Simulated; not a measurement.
# The hydrogen on a lattice site H_C in SiC (P6_3mc) at charge +3

One charge state (+3) of a hydrogen on a lattice site in SiC (P6_3mc), run in a cell of 108 host atoms with 1 C taken out and 1 H put in.

Program: an electronic-structure code. Level of theory: plane-wave PAW DFT, r2SCAN and HSE06; relaxation and single points of a defect supercell at fixed charge in a uniform background. Results are calculated unless marked as measured.

## (1) The structure

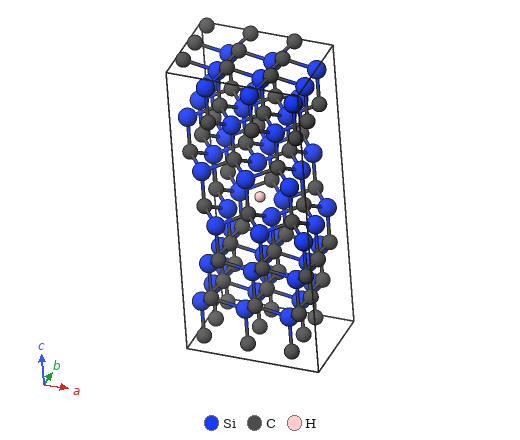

The starting structure, seen slightly off an axis (silicon blue, carbon dark grey, hydrogen pink). Bonds to atoms that aren't drawn are left out. Some periodic images of atoms are drawn too.

The cell holds 108 atoms: 54 Si, 53 C and 1 H. Its edges and angles: a = 9.236 Å, b = 9.236 Å, c = 15.108 Å, α = 90.0°, β = 90.0°, γ = 120.0°. It derives from SiC (space group P6_3mc). Nearest the centre at fractional (0.556, 0.444, 0.542): H59 at 0.00 Å, Si89 at 1.89 Å, Si53 at 1.89 Å, Si101 at 1.89 Å, Si51 at 1.89 Å, C23 at 3.08 Å, C47 at 3.08 Å, C11 at 3.08 Å. The cell carries charge +3.

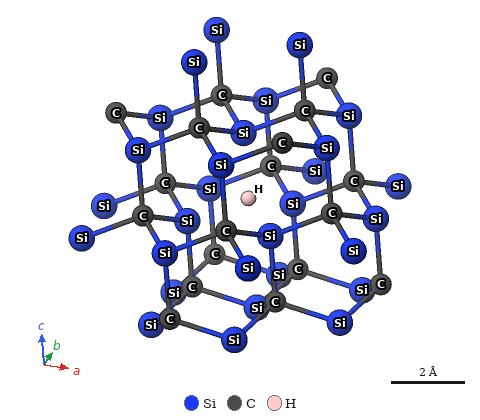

The atoms within 5 Å of the centre.

Known beforehand: the electronic dielectric constant, (7.09, 7.09, 7.35), and the static one, (10.43, 10.43, 10.95), computed on the host (DFPT, PBEsol, on the r2SCAN cell), and a cell off the functional's own equilibrium shifts the ionic part.

The cell's shortest repeat is 9.2 Å.

## (2) Relaxation, r2SCAN

Random displacements of about 0.05 Å break the site symmetry at the start, so that the relaxation can reach a distorted minimum if there is one. Forces are taken at one point at (¼, ¼, ¼). The cell holds 3 electrons fewer than the neutral one, with a uniform background that keeps it neutral on the whole.

The input, qp3.relax/input.yaml:

```yaml
crystal:
  lattice:
    - [3.07866498, 0.0, 0.0]
    - [-1.53933249, 2.66620208, 0.0]
    - [0.0, 0.0, 15.1078644]
  atoms:
    - { symbol: Si, position: [0.333333, 0.666667, 0.832985] }
    - { symbol: Si, position: [0.666667, 0.333333, 0.332985] }
    - { symbol: Si, position: [0.666667, 0.333333, 0.666501] }
    - { symbol: Si, position: [0.333333, 0.666667, 0.166501] }
    - { symbol: Si, position: [0.0, 0.0, 0.499722] }
    - { symbol: Si, position: [0.0, 0.0, 0.999722] }
    - { symbol: C, position: [0.0, 0.0, 0.874367] }
    - { symbol: C, position: [0.0, 0.0, 0.374367] }
    - { symbol: C, position: [0.333333, 0.666667, 0.707997] }
    - { symbol: C, position: [0.666667, 0.333333, 0.207997] }
    - { symbol: C, position: [0.666667, 0.333333, 0.541528] }
    - { symbol: C, position: [0.333333, 0.666667, 0.041528] }
  supercell: [3, 3, 1]
  defects: [{ substitution: { at: 58, symbol: H } }]
total_charge: 3
basis:
  ecutwfc: 500
  xc_grid: 2
hamiltonian:
  xc: r2scan
  pseudopotentials: { kind: paw, paw: { folder: soft_1 } }
kpoints:
  mp_grid: { grid: [1, 1, 1], shift: [0.25, 0.25, 0.25] }
scf:
  occupations: { method: fixed }
  max_iter: 60
output:
  forces: true
  charged_corrections:
    epsilon: [7.09, 7.09, 7.35]
    static_epsilon: [10.43, 10.43, 10.95]
    defect_position: [0.555556, 0.444444, 0.541529]
relax:
  f_tol: 0.02
  max_steps: 60
  random_displacement: { amplitude: 0.05, seed: 4021 }
checkpoint:
  write: "../qp3.relax.run"
  compress: false
  write_wavefunctions: true
  write_every: 100000
```

Run with:

```
$ dft run input.yaml --threads 8 --pin off --max-ram 18841MiB --backend cpu --events-out ev --progress --plain --runs-dir out
```

Numbers of over 12 decimals in the logs are rounded to 6 here.

What it wrote:

```text
[... repeated set-up lines and file paths are left out, and long positions are rounded to six places ...]
Engine: dft, aarch64-unknown-linux-gnu
Pseudopotentials: kind: paw
Pseudopotential: Si, paw, valence charge 4, recommended cutoff 500 eV (meta_gga), soft_1/Si.paw
Pseudopotential: C, paw, valence charge 4, recommended cutoff 500 eV (meta_gga), soft_1/C.paw
Pseudopotential: H, paw, valence charge 1, recommended cutoff 500 eV (meta_gga), soft_1/H.paw
Functional definition: r2SCAN
  parameter k0 = 0.174
  parameter k1 = 0.065
  parameter a1 = 4.9479
  exchange = r2scan_x(k0 = k0, k1 = k1, a1 = a1)
  correlation = r2scan_c
Crystal: 108 atoms, lattice volume = 1116.095 Å³
Basis set: ecut = 500 eV, 28399 PW (Γ), exchange–correlation on 144×144×240 points (8 copies of the dense FFT grid, shifted against one another)
Bands: 321, of which v1, the nominal top of the filled ones, is band 213 counted from 1 (212 counted from 0)
Symmetry: 1 space group operations
k-points: 1
Non-local potential: Si, projectors of the file, l = 0: 2, l = 1: 2, l = 2: 1
Non-local potential: C, projectors of the file, l = 0: 2, l = 1: 2, l = 2: 1
Non-local potential: H, projectors of the file, l = 0: 2, l = 1: 1
PAW form: soft (Blöchl's): semilocal exchange-correlation on the pseudo side does not see the compensation charge
PAW frozen core: Si, regenerated for the run's functional (the file was generated under x = pbe(κ = 0.804, μ = 0.219515), c = pbe(β = 0.066725))
PAW frozen core: C, regenerated for the run's functional (the file was generated under x = pbe(κ = 0.804, μ = 0.219515), c = pbe(β = 0.066725))
PAW one-centre angular grid: Si, 302 points (default); XC on 160 Gauss nodes
PAW one-centre angular grid: C, 302 points (default); XC on 219 of its mesh's 2255 points in the sphere
PAW one-centre angular grid: H, 302 points (default); XC on 160 Gauss nodes
Initial density: superposition of atomic densities (chi_scale 0.1, normalization cell, long waves kept (reshape's long-wave potential 0.14 eV rms))
Initial wavefunctions: pseudopotential atomic-orbital guess
Functional: x = r2scan, c = r2scan; τ floored in thin density (d = 2e-4 eV/Å³)
SCF iter   1: F=—  HF=-47986.022144 eV  |F-HF|=—  |Δ(HF+E_count)|=         —  Δρ=1.36e-1  dr2=2.70e2  dr2_τ=2.76e1  ethr=3.10e-3  ⟨swp⟩=5.0  Hψ=1103  notcnv=0  defer=105
preconditioner: auto → Resta (q_TF=auto, 2.324 Å⁻¹)  ε∞=3.8  [insulator: Δε(μ)=3.140 eV  Ē_g=13.604 eV  n_scr=244 (ndim 8)  ℏωp=22.9 eV  f_vac=0.000  ε∞_Penn≈3.8]
SCF iter   2: F=—  HF=-47918.865119 eV  |F-HF|=—  |Δ(HF+E_count)|=    6.72e1  Δρ=4.84e-2  dr2=2.42e1  dr2_τ=3.17e0  ethr=3.10e-3  ⟨swp⟩=4.0  Hψ=672  notcnv=0  defer=106
SCF iter   3: F=—  HF=-47920.643125 eV  |F-HF|=—  |Δ(HF+E_count)|=    1.78e0  Δρ=1.95e-2  dr2=2.85e0  dr2_τ=8.38e-2  ethr=3.10e-3  ⟨swp⟩=3.0  Hψ=493  notcnv=0  defer=105
SCF iter   4: F=—  HF=-47921.235467 eV  |F-HF|=—  |Δ(HF+E_count)|=   5.92e-1  Δρ=2.51e-3  dr2=1.82e-1  dr2_τ=7.65e-3  ethr=6.69e-4  ⟨swp⟩=3.0  Hψ=544  notcnv=0  defer=106
SCF iter   5: F=—  HF=-47921.248521 eV  |F-HF|=—  |Δ(HF+E_count)|=   1.31e-2  Δρ=2.04e-3  dr2=4.32e-1  dr2_τ=2.31e-3  ethr=4.27e-5  ⟨swp⟩=3.0  Hψ=385  notcnv=0  defer=106
SCF iter   6: F=—  HF=-47921.230125 eV  |F-HF|=—  |Δ(HF+E_count)|=   1.84e-2  Δρ=8.44e-4  dr2=6.58e-2  dr2_τ=4.25e-4  ethr=4.27e-5  ⟨swp⟩=3.0  Hψ=342  notcnv=0  defer=106
SCF iter   7: F=—  HF=-47921.224874 eV  |F-HF|=—  |Δ(HF+E_count)|=   5.25e-3  Δρ=2.37e-4  dr2=3.40e-3  dr2_τ=1.77e-5  ethr=1.54e-5  ⟨swp⟩=3.0  Hψ=224  notcnv=0  defer=106
SCF iter   8: F=—  HF=-47921.224175 eV  |F-HF|=—  |Δ(HF+E_count)|=   6.99e-4  Δρ=7.02e-5  dr2=1.24e-4  dr2_τ=6.02e-6  ethr=7.98e-7  ⟨swp⟩=3.0  Hψ=483  notcnv=0  defer=106
SCF iter   9: F=—  HF=-47921.224165 eV  |F-HF|=—  |Δ(HF+E_count)|=   1.02e-5  Δρ=2.30e-5  dr2=2.83e-5  dr2_τ=4.25e-7  ethr=2.91e-8  ⟨swp⟩=2.0  Hψ=422  notcnv=0  defer=106
SCF iter  10: F=-47921.224161 eV  HF=-47921.224163 eV  |F-HF|=2.29e-6  |Δ(HF+E_count)|=   1.50e-6  Δρ=7.70e-6  dr2=2.74e-6  dr2_τ=5.78e-8  ethr=2.35e-9  ⟨swp⟩=4.0  Hψ=871  notcnv=0
SCF 1 converged in 10 iterations: F = -47921.224161 eV  dr2 = 2.74e-6
  greatest PAW one-centre occupation: 0.673 electrons in one spin orbital (limit 2), on the C atom at site 70 (counted from 0), in its partial waves of l = 0
relax step   1: F+E_penalty+E_count = -47921.22416119 eV  Δ(F+E_penalty+E_count) = +0.000e0 eV  max|allowed force component| = 3.219e0 eV/Å  Δτ_max = 0.0000 Å  (10 SCF iters, dr2 threshold 1.00e-5 eV, accepted)
[... the SCF cycles and remarks between the steps are left out from here to the last step ...]
relax step   2: F+E_penalty+E_count = -47925.60781694 eV  Δ(F+E_penalty+E_count) = -4.384e0 eV  max|allowed force component| = 1.845e0 eV/Å  Δτ_max = 0.1956 Å  (6 SCF iters, dr2 threshold 1.00e-4 eV, accepted)
relax step   3: F+E_penalty+E_count = -47926.81199623 eV  Δ(F+E_penalty+E_count) = -1.204e0 eV  max|allowed force component| = 3.848e-1 eV/Å  Δτ_max = 0.0857 Å  (6 SCF iters, dr2 threshold 1.00e-4 eV, accepted)
relax step   4: F+E_penalty+E_count = -47926.87522696 eV  Δ(F+E_penalty+E_count) = -6.323e-2 eV  max|allowed force component| = 2.740e-1 eV/Å  Δτ_max = 0.0637 Å  (5 SCF iters, dr2 threshold 9.26e-6 eV, accepted)
relax step   5: F+E_penalty+E_count = -47926.89159143 eV  Δ(F+E_penalty+E_count) = -1.636e-2 eV  max|allowed force component| = 1.916e-1 eV/Å  Δτ_max = 0.0766 Å  (5 SCF iters, dr2 threshold 4.69e-6 eV, accepted)
relax step   6: F+E_penalty+E_count = -47926.91505726 eV  Δ(F+E_penalty+E_count) = -2.347e-2 eV  max|allowed force component| = 2.468e-1 eV/Å  Δτ_max = 0.1957 Å  (5 SCF iters, dr2 threshold 1.80e-5 eV, accepted)
relax step   7: F+E_penalty+E_count = -47926.93523261 eV  Δ(F+E_penalty+E_count) = -2.018e-2 eV  max|allowed force component| = 2.334e-1 eV/Å  Δτ_max = 0.0653 Å  (4 SCF iters, dr2 threshold 2.98e-5 eV, accepted)
relax step   8: F+E_penalty+E_count = -47926.95120923 eV  Δ(F+E_penalty+E_count) = -1.598e-2 eV  max|allowed force component| = 1.170e-1 eV/Å  Δτ_max = 0.1077 Å  (4 SCF iters, dr2 threshold 4.87e-5 eV, accepted)
relax step   9: F+E_penalty+E_count = -47926.95316408 eV  Δ(F+E_penalty+E_count) = -1.955e-3 eV  max|allowed force component| = 1.009e-1 eV/Å  Δτ_max = 0.0452 Å  (5 SCF iters, dr2 threshold 3.44e-6 eV, accepted)
relax step  10: F+E_penalty+E_count = -47926.95670950 eV  Δ(F+E_penalty+E_count) = -3.545e-3 eV  max|allowed force component| = 2.115e-2 eV/Å  Δτ_max = 0.0303 Å  (4 SCF iters, dr2 threshold 2.56e-6 eV, accepted)
relax step  11: F+E_penalty+E_count = -47926.95683568 eV  Δ(F+E_penalty+E_count) = -1.262e-4 eV  max|allowed force component| = 2.271e-2 eV/Å  Δτ_max = 0.0144 Å  (5 SCF iters, accepted)
SCF iter   1: F=—  HF=-47926.957442 eV  |F-HF|=—  |Δ(HF+E_count)|=         —  Δρ=1.54e-4  dr2=2.90e-4  dr2_τ=1.67e-5  ethr=6.09e-7  ⟨swp⟩=5.0  Hψ=612  notcnv=0  defer=106
SCF iter   2: F=—  HF=-47926.957396 eV  |F-HF|=—  |Δ(HF+E_count)|=   4.59e-5  Δρ=8.29e-5  dr2=7.16e-5  dr2_τ=4.60e-7  ethr=6.82e-8  ⟨swp⟩=2.0  Hψ=330  notcnv=0  defer=102
SCF iter   3: F=—  HF=-47926.956944 eV  |F-HF|=—  |Δ(HF+E_count)|=   4.52e-4  Δρ=8.76e-6  dr2=8.91e-7  dr2_τ=6.56e-8  ethr=1.68e-8  ⟨swp⟩=2.0  Hψ=328  notcnv=0  defer=100
SCF iter   4: F=-47926.956945 eV  HF=-47926.956945 eV  |F-HF|=2.42e-9  |Δ(HF+E_count)|=   2.58e-7  Δρ=2.80e-6  dr2=9.72e-8  dr2_τ=8.44e-9  ethr=2.35e-11  ⟨swp⟩=5.0  Hψ=1124  notcnv=0
SCF 12 converged in 4 iterations: F = -47926.956945 eV  dr2 = 9.72e-8
relax step  12: F+E_penalty+E_count = -47926.95694455 eV  Δ(F+E_penalty+E_count) = -1.089e-4 eV  max|allowed force component| = 5.703e-3 eV/Å  Δτ_max = 0.0076 Å  (4 SCF iters, accepted)
NSCF: frozen V_eff on 1 k-points
the band table was solved once a step of the walk had ended and its energy, with any forces and stress, was formed, with the checks that follow a solve (1688 applications of the Hamiltonian). They found nothing against the state; [...]
iter 1 solved again at ethr=2.28e-11 eV; its pass at ethr=3.10e-3 eV (dr2=9.72e-8 eV) is discarded
SCF iter   1: F=—  HF=-47926.956945 eV  |F-HF|=—  |Δ(HF+E_count)|=         —  Δρ=2.80e-6  dr2=9.72e-8  dr2_τ=8.44e-9  ethr=2.28e-11  ⟨swp⟩=1.0  Hψ=894  notcnv=0
SCF iter   2: F=-47926.956945 eV  HF=-47926.956945 eV  |F-HF|=1.48e-8  |Δ(HF+E_count)|=   1.50e-8  Δρ=1.54e-6  dr2=2.58e-8  dr2_τ=7.39e-10  ethr=2.28e-11  ⟨swp⟩=3.0  Hψ=751  notcnv=0
SCF 13 converged in 2 iterations: F = -47926.956945 eV  dr2 = 2.58e-8
NSCF: frozen V_eff on 1 k-points
the band table was solved once a step of the walk had ended and its energy, with any forces and stress, was formed, with the checks that follow a solve (1035 applications of the Hamiltonian). They found nothing against the state; [...]
SCF converged after 2 iterations
Free energy (F): -47926.956945 eV
Harris-Foulkes:  -47926.956945 eV  (|F-HF|=1.48e-8)
Internal energy: -47926.956945 eV  (E = F + TS)
E sigma→0 (E₀):  -47926.956945 eV
Fermi energy:    9.118429 eV
--- Per-component energies (eV) ---
  E_band       = 1311.576029
  E_kinetic    = 7083.192637
  E_local      = -5286.565958  (includes V_loc(G=0)·N_el)
  E_nonlocal   = 2349.390501
  E_hartree    = 1816.844078
  E_xc         = -5407.263181
  E_vxc        = -6264.286748  (∫ρ·V_xc dr)
  E_paw        = -33370.530290  (= ΣΔE_a)
  E_vpaw       = -494.846060  (= ΣTr[D̂ρ^β])
  E_aug_tail   = 0.000727  (compensation charges beyond the density's cutoff)
  E_vtau       = 291.003302  (kinetic-family band-sum trace: ∫τ·v_τ [+ j·A + Jᵃ·Aᵃ] dr)
  E_ewald      = -15106.585056
  E_core_change = -5.440403  (= ΣΔE_core)
  E_smearing   = -0.000000  (= −TS)
  E_closure    = -0.000000  (closes the sum)
  E_deformation_potential = 53.998266  (in the stress; not in F)
  Σ components = -47926.956945   (vs F -47926.956945, Δ=0.00e0)
--- Forces (eV/Å), atoms counted from 1 ---
  atom   1  Si    -0.00036037    -0.00019625    -0.00036078
  atom   2  Si     0.00079835    -0.00161315    -0.00102213
  [... 8 atoms left out ...]
  atom  11  C      0.00160503     0.00165913    -0.00003996
  [... 11 atoms left out ...]
  atom  23  C      0.00128838    -0.00009273    -0.00005866
  [... 23 atoms left out ...]
  atom  47  C     -0.00177233     0.00147551    -0.00038513
  [... 3 atoms left out ...]
  atom  51  Si    -0.00018202     0.00122598    -0.00003777
  [... 1 atom left out ...]
  atom  53  Si    -0.00302123    -0.00127154    -0.00119283
  [... 5 atoms left out ...]
  atom  59  H     -0.00004775     0.00159303    -0.00040278
  [... 11 atoms left out ...]
  atom  71  C     -0.00078392     0.00202170    -0.00013096
  [... 17 atoms left out ...]
  atom  89  Si     0.00461408    -0.00255308    -0.00185982
  [... 11 atoms left out ...]
  atom 101  Si     0.00132503    -0.00567025     0.00155907
  [... 5 atoms left out ...]
  atom 107  C      0.00063486     0.00189745    -0.00078328
  [... 1 atom left out ...]
  max |Σ_I F_I| component: 4.19e-2 eV/Å
--- Charged-cell corrections in eV (Makov–Payne, q = +3.000 e, ε = [10.430, 10.430, 10.950]) ---
  F (periodic)     = -47926.956945  (uncorrected; the corrections below are reported, never added to it)
  E_corr1          = +1.498704  (monopole, q²α_M/2ε̄L, of the cell on which ε is isotropic)
  F Makov-Payne    = -47925.458240  (F + E_corr1; no measured alignment; for a localised charge, not one spread in a band: unchecked)
  no potential alignment in this run, which stands beside a crystal: run the host's input off dft write-host-input, and read the two finished runs by dft place-levels (neither reads a slab, a wire or a sheet, whose cell leaves a vacuum)
--- Band table (eV) ---
  k-point 0: bands = ["-6.6095", "-6.1971", "-6.1398", "-6.0591", [... 313 left out ...] "18.0045", "18.0409", "18.0826", "18.1108"]
--- Relaxed structure (12 steps of the walk, 12 accepted, 0 SCFs on fresh bases) ---
  F+E_penalty+E_count = -47926.95694455 eV   max|allowed force component| = 5.703e-3 eV/Å
  atoms:
    - { symbol: Si, position: [0.111282, 0.221588, 0.834231] }
    - { symbol: Si, position: [0.221473, 0.108421, 0.330728] }
    [... 8 atoms left out ...]
    - { symbol: C, position: [0.223430, 0.111250, 0.542206] }
    [... 11 atoms left out ...]
    - { symbol: C, position: [0.224939, 0.446911, 0.542395] }
    [... 23 atoms left out ...]
    - { symbol: C, position: [0.554108, 0.111760, 0.542246] }
    [... 3 atoms left out ...]
    - { symbol: Si, position: [0.556719, 0.444053, 0.688762] }
    [... 1 atom left out ...]
    - { symbol: Si, position: [0.297676, 0.315443, 0.492277] }
    [... 5 atoms left out ...]
    - { symbol: H, position: [0.575340, 0.426945, 0.531811] }
    [... 11 atoms left out ...]
    - { symbol: C, position: [0.554070, 0.776107, 0.542350] }
    [... 17 atoms left out ...]
    - { symbol: Si, position: [0.674765, 0.326347, 0.495901] }
    [... 11 atoms left out ...]
    - { symbol: Si, position: [0.685172, 0.702762, 0.492315] }
    [... 5 atoms left out ...]
    - { symbol: C, position: [0.889543, 0.777336, 0.542212] }
    [... 1 atom left out ...]
```

The job ended after 2.2 min (8 threads of Arm Neoverse V2, shared host; peak memory 3 GiB).

Relaxation path:

```
step  energy less that of the first step (eV)  largest force component (eV/Å)
   1                                   0.0000                          3.2193
   2                                  -4.3837                          1.8454
   3                                  -5.5878                          0.3848
   4                                  -5.6511                          0.2740
   5                                  -5.6674                          0.1916
   6                                  -5.6909                          0.2468
   7                                  -5.7111                          0.2334
   8                                  -5.7270                          0.1170
   9                                  -5.7290                          0.1009
  10                                  -5.7325                          0.0212
  11                                  -5.7327                          0.0227
  12                                  -5.7328                          0.0057
```

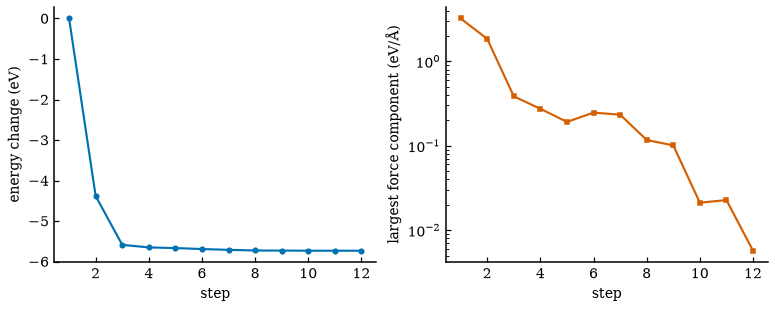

Energy and largest force along the relaxation.

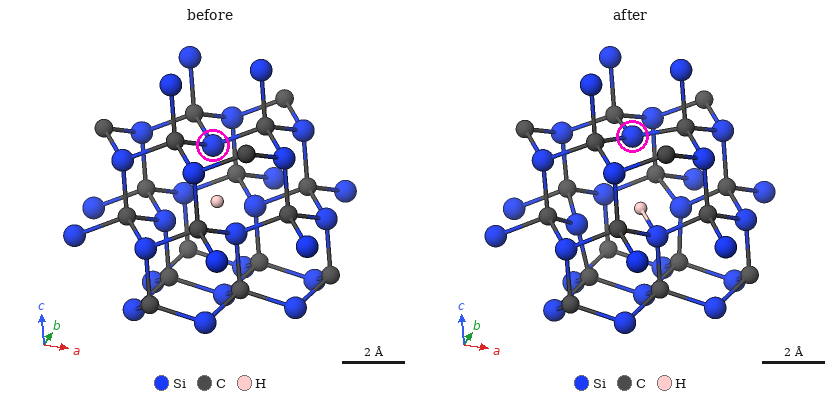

Before and after: the atoms that start within 5 Å of the centre. Si51, which moves most, is ringed if it is among them.

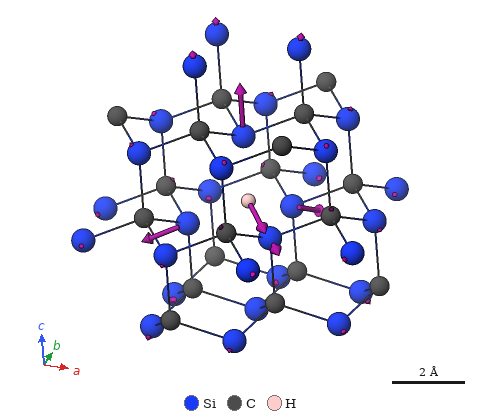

Displacements in the relaxation from the typed sites near the centre, exaggerated, the mean shift taken out; the longest in the cell stands for 0.34 Å.

The atoms that moved most (Å, from the sites as typed, ahead of the random displacement, the mean shift of all atoms taken out):

```
 atom      dx      dy      dz  length
 Si51   0.007  -0.005   0.337   0.337
  H59   0.258  -0.141  -0.146   0.329
 Si53  -0.252  -0.145  -0.111   0.311
Si101  -0.001   0.287  -0.111   0.308
 Si89   0.102  -0.057  -0.057   0.130
 Si37   0.006  -0.013   0.060   0.061
 Si85   0.014   0.002   0.059   0.061
 Si49   0.000   0.000   0.060   0.060
```

The largest force component ends at 0.0057 eV/Å, within the tolerance of 0.02 eV/Å. The energy fell by 5.73 eV, counted from the randomly displaced start.

Neighbours of H59 at the end:

```
 atom  distance (Å)
 Si89         1.689
Si101         2.300
 Si53         2.314
 Si51         2.388
  C92         2.796
  C95         2.817
  C47         2.823
 Si50         3.036
 C104         3.077
  C56         3.084
 C107         3.087
```

(Part 1 of 2 ends here.)

[Logs are printed without paths, hosts, clocks, repeated set-up lines and the standing remarks that a program may print on its own settings, such as how far it seeks lower states.]

[Hosts, paths, dates, database ids (printed as entryN), source tags and the programs' standing remarks are cut or masked in the printed files.]

[A defect's name tells the site on which it was built; relaxed atoms can leave that site.]

[For some hosts the program warned that the k-mesh of the response run may be too coarse for force constants and the static dielectric constant; such warnings are not shown here.]
